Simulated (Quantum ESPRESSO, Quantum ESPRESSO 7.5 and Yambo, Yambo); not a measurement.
## How the form of the self-energy moves the gap of GaP (F-43m)

How much does the gap of GaP (F-43m) depend on the approximation to the self-energy?

Method: PBE and many-body steps on it, plane waves, in Quantum ESPRESSO 7.5 and Yambo 5.3.0.

**What was measured.**

- Gap 2.25 ± 0.04 eV: optical gap from Tauc plot (fundamental, indirect); spectroscopic ellipsometry, Tauc-Lorentz fit and Tauc plot; 300 K; film (GaP layer on Si reference sample) on Si (“Assessment of GaPSb/Si tandem material association properties for photoelectrochemical cells”, 2020, arxiv:2002.02774).

### Step 1. Set-up

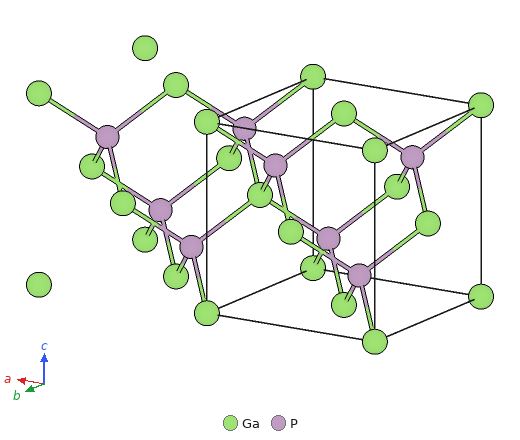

The starting structure, seen from a free direction (gallium green, phosphorus pink). 2×1×1 cells are drawn. This picture shows the conventional cell, with its axes. Bonds to atoms that aren't drawn are left out. Some periodic images of atoms are drawn too.

The cell and positions come from the Crystallography Open Database and are kept as given unless a step says otherwise.

### Step 2. Empty states on the mesh, 6×6×6 mesh, 268 bands

This step: Quantum ESPRESSO 7.5; DFT, PBE, plane waves, norm-conserving pseudopotentials.

The sums over transitions need many empty states on a uniform mesh; this step solves for them.

pw.in reads:

```
&control
  calculation = 'nscf'
  prefix = 'x'
  outdir = 'o'
  pseudo_dir = 'pseudo'
/
&system
  ibrav = 0
  nat = 2
  ntyp = 2
  ecutwfc = 72.0
  nbnd = 268
  force_symmorphic = .true.
/
&electrons
  conv_thr = 1e-9
  electron_maxstep = 80
  diago_full_acc = .true.
  diago_thr_init = 5e-6
/
ATOMIC_SPECIES
  Ga 69.723 Ga.upf
  P 30.974 P.upf
CELL_PARAMETERS angstrom
  0.0000000000 2.7252500000 2.7252500000
  2.7252500000 0.0000000000 2.7252500000
  2.7252500000 2.7252500000 0.0000000000
ATOMIC_POSITIONS crystal
  Ga 0.0000000000 0.0000000000 0.0000000000
  P 0.2500000000 0.2500000000 0.2500000000
K_POINTS automatic
  6 6 6 0 0 0
```

Run with:

```sh
OMP_NUM_THREADS=1 mpirun -n 4 pw.x -nk 4 -in pw.in > pw.out
```

Output:

```text
Program PWSCF v.7.5 starts

     This program is part of the open-source Quantum ESPRESSO suite
     for quantum simulation of materials; please cite
         "P. Giannozzi et al., J. Phys.:Condens. Matter 21 395502 (2009);
         "P. Giannozzi et al., J. Phys.:Condens. Matter 29 465901 (2017);
         "P. Giannozzi et al., J. Chem. Phys. 152 154105 (2020);
     in publications or presentations arising from this work. More details at

     Atomic positions and unit cell read from directory:
     o/x.save/

     Message from routine setup:
[...]
76.9712  79.6905  79.8352  80.8653  80.8653  81.0900  82.4248  83.2170
     [... 22 further rows ...]
   188.2811 188.4097 189.2828 189.2828 189.7690 190.6614 190.6614 190.8924
   193.2193 193.2193 193.7649 194.0649

          k =-0.3536-0.3536 0.3536 (  2824 PWs)   bands (ev):

     [... further k-points ...]

     highest occupied, lowest unoccupied level (ev):     7.6196    9.2722

     XML data file, pseudopotentials, collected wavefunctions

=------------------------------------------------------------------------------=
   JOB DONE.
=------------------------------------------------------------------------------=
```

Wall time 35 s (4 MPI ranks of Arm Neoverse V1, shared host); peak memory 0.47 GiB.

Numbers from this step:

| Property | Result |
| --- | --- |
| gap | 1.653 eV |
| k of the valence top | 0, 0, 0 |
| k of the conduction bottom | 0, -0.5, -0.5 |
| least direct gap | 1.817 eV |
| k points computed | 16 |
| lowest point of the top converged band, above the valence top | 183.3216 eV |

On this mesh the gap is 1.653 eV.

The density comes from a self-consistent run that is not shown.

### Step 3. Conversion and set-up

This step: Yambo 5.3.0; conversion and set-up on PBE, plane waves, norm-conserving pseudopotentials.

The states are converted to the many-body program's format and the q mesh is built.

Run with:

```sh
(cd o/x.save; p2y > p2y.log; mv SAVE ../..); yambo > setup.log
```

Output:

```text
 Yambo, version 5.3.0

 [02] CORE Variables Setup
 =========================

  [02.01] Unit cells
  ==================

  Cell kind             :  FCC
  Atoms in the cell     :  Ga  P
  number of Ga atoms    :  1
  number of P  atoms    :  1

  List of atomic masses
  Mass of Ga    :  69.72300
  Mass of P     :  30.97400

  List of atomic coordinates    : [cc]
  Ga1       :  0.000000  0.000000  0.000000  order 1
  P1       :  2.574988  2.574988  2.574988  order 2

  Alat factors          :  5.149976  5.149976  5.149976 [a.u.]
  Direct lattice volume :  273.1780 [a.u.]
[...]
Q [ 1]         [rlu]:  0.000000  0.000000  0.000000
 Q [ 2]         [rlu]:  0.25176E-17  0.25176E-17  0.16667
 Q [ 3]         [rlu]:  0.50351E-17  0.50351E-17  0.33333
[...]
Q [ 8]         [rlu]:  0.51853E-17  0.16667     -0.33333
 Q [ 9]         [rlu]: -0.32791E-16  0.16667     -0.16667
 Q [10]         [rlu]:  0.25050E-16  0.33333      0.33333
     [... 4 further rows ...]
 Q [15]         [rlu]:  0.166667  0.333333 -0.333333
 Q [16]         [rlu]:  0.166667 -0.500000 -0.333333

  [03.01] X indexes
  =================

   [03.01.01] Sigma indexes
   ========================

 [06] Game Over & Game summary
```

Hardware: 1 MPI rank.

### Step 4. G0W0, Godby-Needs plasmon pole

Now the one-shot GW correction: screening in the RPA, then the self-energy of the levels asked for.

This step: G0W0 on PBE, plane waves, norm-conserving pseudopotentials.

gw2.in reads:

```
HF_and_locXC
gw0
dyson
ppa
em1d
rim_cut
RandQpts= 1000000
RandGvec= 1 RL
EXXRLvcs= 72 Ry
VXCRLvcs= 288 Ry
Chimod= "HARTREE"
% BndsRnXp
 1 | 115 |
%
NGsBlkXp= 10.5 Ry
% LongDrXp
 1 | 1 | 1 |
%
% GbndRnge
 1 | 115 |
%
DysSolver= "n"
ExtendOut
PPAPntXp= 27.21138 eV
% QPkrange
 1 | 1 | 8 | 11 |
 13 | 13 | 8 | 11 |
%
```

Run with:

```sh
OMP_NUM_THREADS=1 mpirun -n 4 yambo -F gw2.in -J gw2 -C gw2 > gw2.log
```

Output:

```text
 Yambo, version 5.3.0

 [02] CORE Variables Setup
 =========================

  [... cell, symmetries and grids as in the set-up ...]

  [02.05] Energies & Occupations
  ==============================

  [X] === General ===
  [X] Electronic Temperature                        :  0.000000  0.000000 [eV K]
  [X] Bosonic    Temperature                        :  0.000000  0.000000 [eV K]
  [X] Finite Temperature mode                       : no
  [X] El. density                                   :  0.44466E+24 [cm-3]
  [X] Fermi Level                                   :  7.619618 [eV]

  [X] === Gaps and Widths ===
  [X] Conduction Band Min                           :  1.652582 [eV]
  [X] Valence Band Max                              :  0.000000 [eV]
  [X] Filled Bands                                  :   9
  [X] Empty Bands                                   :   10  268
  [X] Direct Gap                                    :  1.816923 [eV]
  [X] Direct Gap localized at k                     :  1
  [X] Indirect Gap                                  :  1.652582 [eV]
  [X] Indirect Gap between kpts                     :   1  13
  [X] Last valence band width                       :  3.261558 [eV]
  [X] 1st conduction band width                     :  2.254772 [eV]

 [03] Transferred momenta grid and indexing
 ==========================================

 IBZ Q-points                                      :  16
 BZ  Q-points                                      :  216

 K/Q-points units:
 rlu = crystal or reduced units; cc = cartesian coordinates; iku = interal k-units

 Q [ 1]         [rlu]:  0.000000  0.000000  0.000000
 Q [ 2]         [rlu]:  0.25176E-17  0.25176E-17  0.16667
 Q [ 3]         [rlu]:  0.50351E-17  0.50351E-17  0.33333
 Q [ 4]         [rlu]:  0.51853E-17  0.51853E-17 -0.50000
 Q [ 5]         [rlu]:  0.12525E-16  0.16667      0.16667
 Q [ 6]         [rlu]:  0.25267E-16  0.16667      0.33333
 Q [ 7]         [rlu]: -0.26970E-17  0.16667      0.50000
 Q [ 8]         [rlu]:  0.51853E-17  0.16667     -0.33333
 Q [ 9]         [rlu]: -0.32791E-16  0.16667     -0.16667
 Q [10]         [rlu]:  0.25050E-16  0.33333      0.33333
     [... 4 further rows ...]
 Q [15]         [rlu]:  0.166667  0.333333 -0.333333
 Q [16]         [rlu]:  0.166667 -0.500000 -0.333333

 [04] Coloumb potential Random Integration (RIM)
 ===============================================

  [04.01] RIM initialization
  ==========================

  * Diagonal components only detected *

  8 x (sBL volume)        :  0.033630 [a.u.]
  sBZ random points       :  1000000
  Points outside the sBZ  :   7968281
  RL volume               :  0.908017 [a.u.]
  Integrated volume       :  0.911631 [a.u.]

  [04.02] RIM integrals
  =====================

  Gamma point sphere radius             :  0.058550 [a.u.]
  Points outside the sphere             :   800476
  [Int_sBZ(q=0) 1/q^2]*(Vol_sBZ)^(-1/3) =:  7.776341
                                 should be <:  7.795600

  Summary of Coulomb integrals for non-metallic bands |Q|[au] RIM/Bare

  Q [1] 0.100000E-4 0.997530 * Q [2] 0.176098 1.068480
  Q [5] 0.203340 1.068537 * Q [9] 0.287567 1.030488
  Q [6] 0.337202 1.023143 * Q [3] 0.352196 1.020326
  Q [10] 0.406681 1.017560 * Q [8] 0.443170 1.014854
  Q [14] 0.454683 1.014341 * Q [7] 0.498080 1.012352
  Q [11] 0.528294 1.011710 * Q [4] 0.528294 1.011454
  Q [12] 0.575133 1.010544 * Q [15] 0.601489 1.009943
  Q [13] 0.610021 1.009481 * Q [16] 0.643018 1.008827

 [WARNING] [Xp] User bands 1-115 break level degeneracy

 [05] Dipoles
 ============

  [05.01] Setup: observables and procedures
  =========================================

 [06] Dynamic Dielectric Matrix (PPA)
 ====================================

 [WR./gw2//ndb.pp]---------------------------------------------------------------
  Brillouin Zone Q/K grids (IBZ/BZ)                :   16  216   16  216
  RL vectors                                       :   3647 [WF]
  Coulomb cutoff potential                         : none
  Electronic Temperature                           :  0.000000 [K]
  Bosonic    Temperature                           :  0.000000 [K]
  PPA    diel. fun.  energies                      : Perdew, Burke & Ernzerhof(X)+Perdew, Burke & Ernzerhof(C)
  wavefunctions                                    : Perdew, Burke & Ernzerhof(X)+Perdew, Burke & Ernzerhof(C)
  Global Gauge                                     : length
  X matrix size                                    :  169
  X band range                                     :    1  115
  X e/h energy range                               : -1.000000 -1.000000 [eV]
  X Time ordering                                  : R
  X Hxc Kernel                                     : HARTREE
  X Drude frequency                                :  0.000000  0.000000
  X poles                                          :  100.0000 [o/o]
  RL vectors in the sum                            :   3647
  [r,Vnl] included                                 : yes
  Field direction                                  :  0.577350E-5  0.577350E-5  0.577350E-5
  BZ energy Double Grid                            : no
  BZ energy DbGd points                            : 0
  BZ Q point size factor                           : -1.000000
  X Optical Averaged directions                    : none

 [07] Local Exchange-Correlation + Non-Local Fock
 ================================================

 [VXC] Plane waves :  22419
 [EXS] Plane waves :  2837

 QP @ state[ 1 ] K range:  1  1
 QP @ state[ 1 ] b range:   8  11
 QP @ state[ 2 ] K range:  13  13
 QP @ state[ 2 ] b range:   8  11

 [xc] Functional : Perdew, Burke & Ernzerhof(X)+Perdew, Burke & Ernzerhof(C)
 [xc] LIBXC used to calculate xc functional
  PP Number of Atomic Species                      :  2
  NLCC RL compoments                               :  22419
  PP Number of Atomic Species                      :  2
  NLCC RL compoments                               :  22419

 [xc] E_xc :  -10.80444 [Ha]
      E_xc :  -21.60888 [Ry]

  Local XC kind (lXC) : Perdew, Burke & Ernzerhof(X)+Perdew, Burke & Ernzerhof(C)
  Non-Local XC kind (nlXC) : Hartree-Fock

  Corrections @ K [1] :  [eV]
 <8|nlXC|8> = -14.39071  0.11463E-16 <8|lXC|8> = -12.82108  0.70806E-16
 <9|nlXC|9> = -14.39072 -0.19389E-17 <9|lXC|9> = -12.82108  0.000000
 <10|nlXC|10> = -8.269671 -0.21756E-17 <10|lXC|10> = -12.31178  0.000000
 <11|nlXC|11> = -6.935920  0.25130E-18 <11|lXC|11> = -10.87053 -0.28323E-15

  Corrections @ K [13] :  [eV]
 <8|nlXC|8> = -14.58555  0.92692E-18 <8|lXC|8> = -11.50137 -0.47204E-16
 <9|nlXC|9> = -14.58554 -0.81921E-17 <9|lXC|9> = -11.50137 -0.47204E-16
 <10|nlXC|10> = -5.692731 -0.13152E-17 <10|lXC|10> = -9.381860  0.10031E-15
 <11|nlXC|11> = -6.588212 -0.23024E-17 <11|lXC|11> = -10.53001  0.19914E-16

 [08] Dyson equation: Newton solver
 ==================================

  [08.01] G0W0 (W PPA)
  ====================

  [  GW  ] Bands range     :    1  115
  [GW/PPA] G damping       :  0.100000 [eV]

  QP @ state[ 1 ] K range:  1  1
  QP @ state[ 1 ] b range:   8  11
  QP @ state[ 2 ] K range:  13  13
  QP @ state[ 2 ] b range:   8  11

   Sc/G bands                                       :    1  115
   Sc/G damping                                     :  0.100000 ev
   Sc bands terminator                              : no
   Sx RL components                                 :  2837

   QP @ state[ 1 ] K range                          :  1  1
   QP @ state[ 1 ] b range                          :   8  11
   QP @ state[ 2 ] K range                          :  13  13
   QP @ state[ 2 ] b range                          :   8  11
   GF energies kind                                 : Perdew, Burke & Ernzerhof(X)+Perdew, Burke & Ernzerhof(C)
   GF WF`s kind                                     : Perdew, Burke & Ernzerhof(X)+Perdew, Burke & Ernzerhof(C)
   Xs energies kind                                 : Perdew, Burke & Ernzerhof(X)+Perdew, Burke & Ernzerhof(C)
   Xs WF`s kind                                     : Perdew, Burke & Ernzerhof(X)+Perdew, Burke & Ernzerhof(C)

 [11] Game Over & Game summary
```

Hardware: 4 MPI ranks.

This step gave:

| Property | Result |
| --- | --- |
| G0W0 gap on the points computed | 2.183 eV |
| starting gap on the mesh | 1.653 eV |
| k of the valence top | 0, 0, 0 |
| k of the conduction bottom | 0, -0.5, -0.5 |
| least direct G0W0 gap on the computed points | 2.342 eV |
| Z at the valence top | 0.7845 |
| Z at the conduction bottom | 0.8084 |

The gap on the mesh goes from 1.65 eV to 2.18 eV, a correction of +0.53 eV.

(Part 1 of 2 ends here.)

[Paths, hosts, dates, memory and timing lines, banners, echoed tables and standing remarks are left out of the program output.]

[Logs are printed without paths, hosts, clocks, repeated set-up lines and the standing remarks that a program may print on its own settings, such as how far it seeks lower states.]

[Runs of the session that timed out or met a known fault of the program may be left out.]

[Hosts, paths, dates, database ids (printed as entryN), source tags and the programs' standing remarks are cut or masked in the printed files.]
